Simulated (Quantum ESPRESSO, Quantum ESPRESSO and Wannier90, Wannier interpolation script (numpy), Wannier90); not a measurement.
**TiSi2: intrinsic spin Hall effect**

Aim: the intrinsic spin Hall conductivity of TiSi2 and its change with filling.

Program: Quantum ESPRESSO and Wannier90. Level of theory: PBE, plane waves, spinors with spin–orbit coupling; Wannier interpolation. Results are calculated unless marked as measured.

The database entry behind the starting cell is an old determination (1939), so it need not match the best structure at ambient conditions.

### 1. Set-up

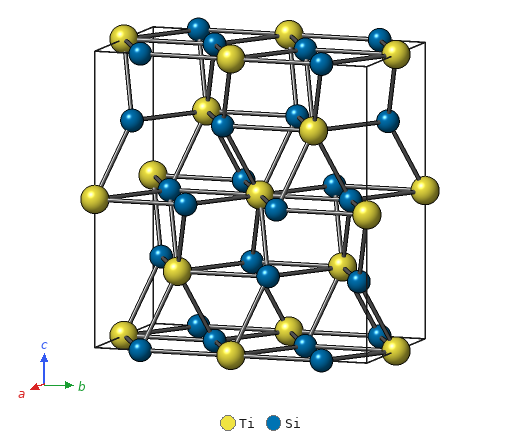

Start, viewed slightly off an axis; titanium yellow, silicon blue. This picture shows the conventional cell, with its axes. Some periodic images of atoms are drawn too.

The cell is taken from the Crystallography Open Database. 

### 2. SCF on spinors

A spin Hall current needs spin–orbit coupling here, so the states are spinors from the start. The run fixes the density and the energy scale for the windows of the Wannier step.

Contents of scf.in:

```
&control
  calculation = 'scf', prefix = 'w', outdir = './tmp', pseudo_dir = './pseudo'
/
&system
  ibrav = 0, nat = 6, ntyp = 2
  ecutwfc = 63
  occupations = 'smearing', smearing = 'fd', degauss = 0.003675
  nbnd = 87
  noncolin = .true., lspinorb = .true.
/
&electrons
  conv_thr = 1e-09, mixing_beta = 0.4, mixing_mode = 'plain', electron_maxstep = 100
/
CELL_PARAMETERS angstrom
 0.00000000 4.11800000 4.26150000
 2.38650000 0.00000000 4.26150000
 2.38650000 4.11800000 0.00000000
ATOMIC_SPECIES
 Ti 1.0 Ti.upf
 Si 1.0 Si.upf
ATOMIC_POSITIONS crystal
 Ti 0.75000000 0.75000000 0.75000000
 Ti 0.50000000 0.50000000 0.50000000
 Si 0.08300000 0.41700000 0.08300000
 Si 0.41700000 0.08300000 0.41700000
 Si 0.16700000 0.83300000 0.16700000
 Si 0.83300000 0.16700000 0.83300000
K_POINTS automatic
 5 5 5 0 0 0
```

The run is started by

```console
OMP_NUM_THREADS=1 mpirun -n 4 pw.x -nk 4 -in scf.in > scf.out
```

What it wrote:

```text
[excerpt: banner, timings and solver notes left out]
Program PWSCF v.7.5 starts
     bravais-lattice index     =            0
     lattice parameter (alat)  =      11.1986  a.u.
     unit-cell volume          =     565.2452 (a.u.)^3
     number of atoms/cell      =            6
     number of atomic types    =            2
     number of electrons       =        40.00
     number of Kohn-Sham states=           87
     kinetic-energy cutoff     =      63.0000  Ry
     charge density cutoff     =     252.0000  Ry
     scf convergence threshold =      1.0E-09
     mixing beta               =       0.4000
     number of iterations used =            8  plain     mixing
     Exchange-correlation= PBE
                           (   1   4   3   4   0   0   0)
     Non magnetic calculation with spin-orbit
     celldm(1)=  11.198649  celldm(2)=   0.000000  celldm(3)=   0.000000
     celldm(4)=   0.000000  celldm(5)=   0.000000  celldm(6)=   0.000000
     crystal axes: (cart. coord. in units of alat)
               a(1) = (   0.000000   0.694896   0.719111 )
               a(2) = (   0.402712   0.000000   0.719111 )
               a(3) = (   0.402712   0.694896   0.000000 )
     reciprocal axes: (cart. coord. in units 2 pi/alat)
               b(1) = ( -1.241582  0.719533  0.695303 )
               b(2) = (  1.241582 -0.719533  0.695303 )
               b(3) = (  1.241582  0.719533 -0.695303 )
     PseudoPot. # 1 for Ti read from file:
     ./pseudo/Ti.upf
     Pseudo is Norm-conserving + core correction, Zval = 12.0
     Generated using ONCVPSP code by D. R. Hamann
     PseudoPot. # 2 for Si read from file:
     ./pseudo/Si.upf
     Pseudo is Norm-conserving + core correction, Zval =  4.0
     Generated using ONCVPSP code by D. R. Hamann
     atomic species   valence    mass     pseudopotential
     Ti               12.00     1.00000     Ti( 1.00)
     Si                4.00     1.00000     Si( 1.00)
      8 Sym. Ops., with inversion, found ( 4 have fractional translation)
   Cartesian axes
     site n.     atom                  positions (alat units)
         1        Ti     tau(   1) = (   0.6040681   1.0423434   1.0786660  )
         2        Ti     tau(   2) = (   0.4027121   0.6948956   0.7191106  )
         3        Si     tau(   3) = (   0.2013560   0.1153527   0.3595553  )
         4        Si     tau(   4) = (   0.2013560   0.5795429   0.3595553  )
         5        Si     tau(   5) = (   0.4027121   0.2320951   0.7191106  )
         6        Si     tau(   6) = (   0.4027121   1.1576961   0.7191106  )
[... cut ...]
   -19.7143 -19.7143 -19.6903 -19.6903 -19.6407 -19.6407 -19.6389 -19.6389
     1.3730   1.3730   2.8069   2.8069   7.5058   7.5058   7.7022   7.7022
     7.7807   7.7807   8.0740   8.0740   9.2570   9.2570  10.2776  10.2776
    11.0810  11.0810  11.0914  11.0914  11.5569  11.5569  11.6582  11.6582
    12.3278  12.3278  14.0932  14.0932  15.8241  15.8241  15.9283  15.9283
    16.1526  16.1526  16.2016  16.2016  16.2098  16.2098  16.5393  16.5393
    16.6500  16.6500  16.7812  16.7812  17.2134  17.2134  17.2577  17.2577
    18.3235  18.3235  19.6323  19.6323  19.9063  19.9063  20.4468  20.4468
    21.3027  21.3027  23.8244  23.8244  25.2675  25.2675  25.4977  25.4977
    26.1303  26.1303  26.3089  26.3089  26.5491  26.5492  26.7501
          k =-0.2483-0.1439 0.6953 (  4776 PWs)   bands (ev):
   -43.5511 -43.5511 -43.5482 -43.5482 -20.3283 -20.3283 -20.3208 -20.3208
   -19.7157 -19.7157 -19.6861 -19.6861 -19.6550 -19.6550 -19.6285 -19.6285
     2.2736   2.2736   2.3395   2.3395   5.5216   5.5216   6.8603   6.8603
     8.1388   8.1388   9.2923   9.2923  10.2775  10.2775  10.3279  10.3279
    10.8394  10.8394  11.2716  11.2716  11.6362  11.6362  11.6751  11.6751
    13.7604  13.7604  13.8443  13.8443  14.3128  14.3128  15.0936  15.0936
    15.5611  15.5611  15.8308  15.8308  16.2691  16.2691  16.4754  16.4754
    16.9874  16.9874  17.4262  17.4262  17.6964  17.6964  17.7250  17.7250
    19.2153  19.2153  19.6108  19.6108  20.7914  20.7914  21.0376  21.0376
    22.4783  22.4783  22.8724  22.8724  23.7237  23.7237  23.7838  23.7838
    24.0116  24.0116  25.7024  25.7024  26.1618  26.1618  26.2962
     the Fermi energy is    12.6131 ev
!    total energy              =    -271.48078745 Ry
     estimated scf accuracy    <          4.6E-10 Ry
     smearing contrib. (-TS)   =      -0.00153416 Ry
     internal energy E=F+TS    =    -271.47925330 Ry
     The total energy is F=E-TS. E is the sum of the following terms:
     one-electron contribution =     -91.67733586 Ry
     hartree contribution      =      64.41118582 Ry
     xc contribution           =     -47.87255182 Ry
     ewald contribution        =    -196.34055144 Ry
     convergence has been achieved in   9 iterations
     XML data file, charge density, pseudopotentials, collected wavefunctions
     Called by init_run:
     Called by electrons:
     Called by c_bands:
     Called by *egterg:
     Called by h_psi:
                                        0.00s GPU  (     323 calls)
     General routines
     Parallel routines
=------------------------------------------------------------------------------=
   JOB DONE.
=------------------------------------------------------------------------------=
=------------------------------------------------------------------------------=
   JOB DONE.
=------------------------------------------------------------------------------=
```

Elapsed: 2.5 min, on 4 MPI ranks of Arm Neoverse V1, shared host.

This step gave:

```yaml
fermi_energy: 12.61 eV
```

The run, held to time reversal, converged; its Fermi energy lies at 12.61 eV on this program's zero.

### 3. States along a path

A path that lies mostly off the mesh serves as the test of the interpolation.

Contents of bands.in:

```
&control
  calculation = 'bands', prefix = 'w', outdir = './tmp', pseudo_dir = './pseudo', verbosity = 'low'
/
&system
  ibrav = 0, nat = 6, ntyp = 2
  ecutwfc = 63
  occupations = 'smearing', smearing = 'fd', degauss = 0.003675
  nbnd = 87
  noncolin = .true., lspinorb = .true.
/
&electrons
  conv_thr = 1e-09, mixing_beta = 0.4, mixing_mode = 'plain', electron_maxstep = 100, diago_full_acc = .true.
/
CELL_PARAMETERS angstrom
 0.00000000 4.11800000 4.26150000
 2.38650000 0.00000000 4.26150000
 2.38650000 4.11800000 0.00000000
ATOMIC_SPECIES
 Ti 1.0 Ti.upf
 Si 1.0 Si.upf
ATOMIC_POSITIONS crystal
 Ti 0.75000000 0.75000000 0.75000000
 Ti 0.50000000 0.50000000 0.50000000
 Si 0.08300000 0.41700000 0.08300000
 Si 0.41700000 0.08300000 0.41700000
 Si 0.16700000 0.83300000 0.16700000
 Si 0.83300000 0.16700000 0.83300000
K_POINTS crystal_b
6
 0.00000000 0.00000000 0.00000000 10
 0.50000000 0.00000000 0.50000000 10
 1.00000000 0.50000000 0.50000000 10
 0.50000000 0.50000000 0.00000000 10
 0.00000000 0.00000000 0.00000000 10
 -0.00000000 0.41236738 0.41236738 10
```

The run is started by

```console
OMP_NUM_THREADS=1 mpirun -n 4 pw.x -nk 4 -in bands.in > bands.out
```

What it wrote:

```text
[excerpt: banner, timings and solver notes left out]
[banner, memory and clock lines left out]
     bravais-lattice index     =            0
     lattice parameter (alat)  =      11.1986  a.u.
     unit-cell volume          =     565.2452 (a.u.)^3
     number of atoms/cell      =            6
     number of atomic types    =            2
     number of electrons       =        40.00
     number of Kohn-Sham states=           87
     kinetic-energy cutoff     =      63.0000  Ry
     charge density cutoff     =     252.0000  Ry
     Exchange-correlation= PBE
[...]
11.3100  11.3100  12.2542  12.2542  12.7008  12.7008  12.7752  12.7752
    13.5132  13.5132  13.6908  13.6908  14.5150  14.5150  15.2729  15.2729
    15.6996  15.6996  16.3212  16.3212  16.3653  16.3653  16.3919  16.3919
    16.5391  16.5391  17.7826  17.7826  18.1308  18.1308  18.7157  18.7157
    19.7640  19.7640  20.1028  20.1028  21.0030  21.0030  21.4178  21.4178
    21.7123  21.7123  22.3176  22.3176  23.2731  23.2731  23.3131  23.3131
    23.6054  23.6054  24.8712  24.8712  24.8788  24.8788  25.0579
     XML data file, pseudopotentials, collected wavefunctions
                                        0.00s GPU  (     874 calls)
                                        0.00s GPU  (     874 calls)
```

The job ended after 5.3 min (4 MPI ranks; 21 min of CPU time).

### 4. States on the Wannier mesh

This interface needs every point of a uniform mesh, without symmetry, and many empty states for the outer window.

Contents of nscf.in:

```
&control
  calculation = 'nscf', prefix = 'w', outdir = './tmp', pseudo_dir = './pseudo', verbosity = 'low'
/
&system
  ibrav = 0, nat = 6, ntyp = 2
  ecutwfc = 63
  occupations = 'smearing', smearing = 'fd', degauss = 0.003675
  nbnd = 154
  noncolin = .true., lspinorb = .true.
  nosym = .true., noinv = .true.
/
&electrons
  conv_thr = 1e-09, mixing_beta = 0.4, mixing_mode = 'plain', electron_maxstep = 100, diago_full_acc = .true.
/
CELL_PARAMETERS angstrom
 0.00000000 4.11800000 4.26150000
 2.38650000 0.00000000 4.26150000
 2.38650000 4.11800000 0.00000000
ATOMIC_SPECIES
 Ti 1.0 Ti.upf
 Si 1.0 Si.upf
ATOMIC_POSITIONS crystal
 Ti 0.75000000 0.75000000 0.75000000
 Ti 0.50000000 0.50000000 0.50000000
 Si 0.08300000 0.41700000 0.08300000
 Si 0.41700000 0.08300000 0.41700000
 Si 0.16700000 0.83300000 0.16700000
 Si 0.83300000 0.16700000 0.83300000
K_POINTS crystal
27
 0.0000000000 0.0000000000 0.0000000000 0.03703704
 0.0000000000 0.0000000000 0.3333333333 0.03703704
 0.0000000000 0.0000000000 0.6666666667 0.03703704
 ... (the rest of the uniform mesh)
```

The run is started by

```console
OMP_NUM_THREADS=1 mpirun -n 4 pw.x -nk 4 -in nscf.in > nscf.out
```

What it wrote:

```text
[excerpt: banner, timings and solver notes left out]
[banner, memory and clock lines left out]
     bravais-lattice index     =            0
     lattice parameter (alat)  =      11.1986  a.u.
     unit-cell volume          =     565.2452 (a.u.)^3
     number of atoms/cell      =            6
     number of atomic types    =            2
     number of electrons       =        40.00
     number of Kohn-Sham states=          154
     kinetic-energy cutoff     =      63.0000  Ry
     charge density cutoff     =     252.0000  Ry
[...]
36.2891  36.2891  36.6830  36.6830  37.0669  37.0669  37.5758  37.5758
    37.9460  37.9460  38.4300  38.4300  39.5421  39.5421  39.8032  39.8032
    40.6006  40.6006  40.9490  40.9490  41.4970  41.4970  42.1255  42.1255
    42.5935  42.5935  43.4096  43.4096  43.9326  43.9326  44.0467  44.0467
    44.4829  44.4829
     the Fermi energy is    12.8468 ev
     (compare with:    12.6131 eV, computed in scf)
     XML data file, pseudopotentials, collected wavefunctions
                                        0.00s GPU  (     314 calls)
                                        0.00s GPU  (     314 calls)
```

Elapsed: 4.8 min, on 4 MPI ranks.

### 5. Overlaps, projections and spin matrices

Overlaps between neighbouring points give spreads and the position operator; the spin matrices serve the spin current.

Contents of pw2wan.in:

```
&inputpp
  outdir = './tmp', prefix = 'w', seedname = 'w'
  write_mmn = .true., write_amn = .true., write_spn = .true., spn_formatted = .true.
/
```

The run is started by

```console
OMP_NUM_THREADS=1 mpirun -n 4 pw2wannier90.x -in pw2wan.in > pw2wannier90.out
```

What it wrote:

```text
[excerpt: banner, timings and solver notes left out]
[banner, memory and clock lines left out]
     Reading nscf_save data
     ./tmp/w.save/
     IMPORTANT: XC functional enforced from input :
     Exchange-correlation= PBE
                           (   1   4   3   4   0   0   0)
     Any further DFT definition will be discarded
     Please, verify this is what you really want
     Reading collected, re-writing distributed wavefunctions
      Spin CASE ( non-collinear )
  Wannier mode is: standalone
  -----------------
  *** Reading nnkp
  -----------------
[...]
0.604068    1.042343    1.078666  1  1  1    1.000000
[... cut ...]
  *** Compute  A projections
  Number of local k points =       27
  AMN calculated
  ---------------
  *** Compute  M
  ---------------
  Number of local k points =       27
  MMN calculated
  ------------------
  *** Compute  Spin
  ------------------
  Number of local k points =       27
  SPIN calculated
  *** Orbital terms are not computed
  *** SHC terms are not computed
  ----------------
  *** Write bands
  ----------------
  *** Plot info is not printed
  *** Parity info is not printed
  ------------
  *** Stop pp
  ------------
     Internal routines:
     Internal routines:
```

It took 67 s on 4 MPI ranks; 4.4 min of CPU time.

### 6. Wannier90

The subspace is chosen for smoothness across the zone with the frozen states kept; with no localisation steps the functions are the projections of the trial orbitals on that subspace.

Contents of w.win:

```
num_wann = 68
num_bands = 138
exclude_bands = 1-16
dis_win_max = 42.73
dis_froz_max = 14.61
dis_num_iter = 100
dis_conv_tol = 1e-7
dis_mix_ratio = 0.8
num_iter = 0
conv_tol = 1e-6
conv_window = 4
num_print_cycles = 50
guiding_centres = true
spinors = true
spn_formatted = true
write_u_matrices = true
begin projections
f=0.750000,0.750000,0.750000:s;p;d
f=0.500000,0.500000,0.500000:s;p;d
f=0.083000,0.417000,0.083000:s;p
f=0.417000,0.083000,0.417000:s;p
f=0.167000,0.833000,0.167000:s;p
f=0.833000,0.167000,0.833000:s;p
end projections
begin unit_cell_cart
ang
 0.00000000 4.11800000 4.26150000
 2.38650000 0.00000000 4.26150000
 2.38650000 4.11800000 0.00000000
end unit_cell_cart
begin atoms_frac
Ti 0.75000000 0.75000000 0.75000000
Ti 0.50000000 0.50000000 0.50000000
Si 0.08300000 0.41700000 0.08300000
Si 0.41700000 0.08300000 0.41700000
Si 0.16700000 0.83300000 0.16700000
Si 0.83300000 0.16700000 0.83300000
end atoms_frac
mp_grid = 3 3 3
begin kpoints
 0.0000000000 0.0000000000 0.0000000000
 0.0000000000 0.0000000000 0.3333333333
 0.0000000000 0.0000000000 0.6666666667
 ... (the rest of the uniform mesh)
end kpoints
```

The run is started by

```console
OMP_NUM_THREADS=1 mpirun -n 4 wannier90.x w > wannier90.out
```

What it wrote:

```text
[excerpt: banners, tables of k-points and intermediate centres left out]
                                    SYSTEM
                                    ------
                              Lattice Vectors (Ang)
                    a_1     0.000000   4.118000   4.261500
                    a_2     2.386500   0.000000   4.261500
                    a_3     2.386500   4.118000   0.000000
                   Unit Cell Volume:      83.76069  (Ang^3)
                        Reciprocal-Space Vectors (Ang^-1)
                    b_1    -1.316402   0.762893   0.737203
                    b_2     1.316402  -0.762893   0.737203
                    b_3     1.316402   0.762893  -0.737203
 *----------------------------------------------------------------------------*
 |   Site       Fractional Coordinate          Cartesian Coordinate (Ang)     |
 +----------------------------------------------------------------------------+
 | ti   1   0.75000   0.75000   0.75000   |    3.57975   6.17700   6.39225    |
 | ti   2   0.50000   0.50000   0.50000   |    2.38650   4.11800   4.26150    |
 | si   1   0.08300   0.41700   0.08300   |    1.19325   0.68359   2.13075    |
 | si   2   0.41700   0.08300   0.41700   |    1.19325   3.43441   2.13075    |
 | si   3   0.16700   0.83300   0.16700   |    2.38650   1.37541   4.26150    |
[... cut ...]
  WF centre and spread   50  (  1.193250,  3.634080,  2.130750 )     1.27448037
  WF centre and spread   51  (  1.193250,  3.330737,  2.130750 )     1.37140535
  WF centre and spread   52  (  1.193250,  3.330737,  2.130750 )     1.37140535
  WF centre and spread   53  (  2.386500,  1.374916,  4.261500 )     1.25365367
  WF centre and spread   54  (  2.386500,  1.374916,  4.261500 )     1.25365367
  WF centre and spread   55  (  2.386500,  1.039571,  4.261500 )     1.38416235
  WF centre and spread   56  (  2.386500,  1.039571,  4.261500 )     1.38416235
  WF centre and spread   57  (  2.386500,  1.575080,  4.261500 )     1.27448037
  WF centre and spread   58  (  2.386500,  1.575080,  4.261500 )     1.27448037
  WF centre and spread   59  (  2.386500,  1.271737,  4.261500 )     1.37140535
  WF centre and spread   60  (  2.386500,  1.271737,  4.261500 )     1.37140535
  WF centre and spread   61  (  2.386500,  6.861084,  4.261500 )     1.25365366
  WF centre and spread   62  (  2.386500,  6.861084,  4.261500 )     1.25365366
  WF centre and spread   63  (  2.386500,  7.196429,  4.261500 )     1.38416234
  WF centre and spread   64  (  2.386500,  7.196429,  4.261500 )     1.38416234
  WF centre and spread   65  (  2.386500,  6.660920,  4.261500 )     1.27448036
  WF centre and spread   66  (  2.386500,  6.660920,  4.261500 )     1.27448036
  WF centre and spread   67  (  2.386500,  6.964263,  4.261500 )     1.37140534
  WF centre and spread   68  (  2.386500,  6.964263,  4.261500 )     1.37140534
  Sum of centres and spreads (164.668500,284.142000,294.043500 )   109.39178727
         Spreads (Ang^2)       Omega I      =    57.679357546
        ================       Omega D      =     0.019723776
                               Omega OD     =    51.692706622
    Final Spread (Ang^2)       Omega Total  =   109.391787943
 Writing checkpoint file w.chk... done
 *---------------------------------------------------------------------------*
 |                               PLOTTING                                    |
 *---------------------------------------------------------------------------*
 *===========================================================================*
 *===========================================================================*
 All done: wannier90 exiting
```

Wannier90's subspace iteration was stopped at its cap, which is common practice; the check of the interpolation is the first test of the model.

Read from the output:

```
gauge-invariant spread : 57.68 Å²
diagonal spread        : 0.01972 Å²
off-diagonal spread    : 51.69 Å²
total spread           : 109.4 Å²
```

[end of part 1 of 2]

[Logs and program files are shortened in this print: banners, set-up blocks, solver, clock and traceback lines can be left out without a mark of their own.]

[Logs are printed without paths, hosts, clocks, repeated set-up lines and the standing remarks that a program may print on its own settings, such as how far it seeks lower states.]

[Hosts, paths, dates, database ids (printed as entryN), source tags and the programs' standing remarks are cut or masked in the printed files.]

[Where a cell is said to come from a database of computed structures, the database is the Materials Project.]

[Lattice constants of own cells that a recipe calls measured were typed without a cited source.]
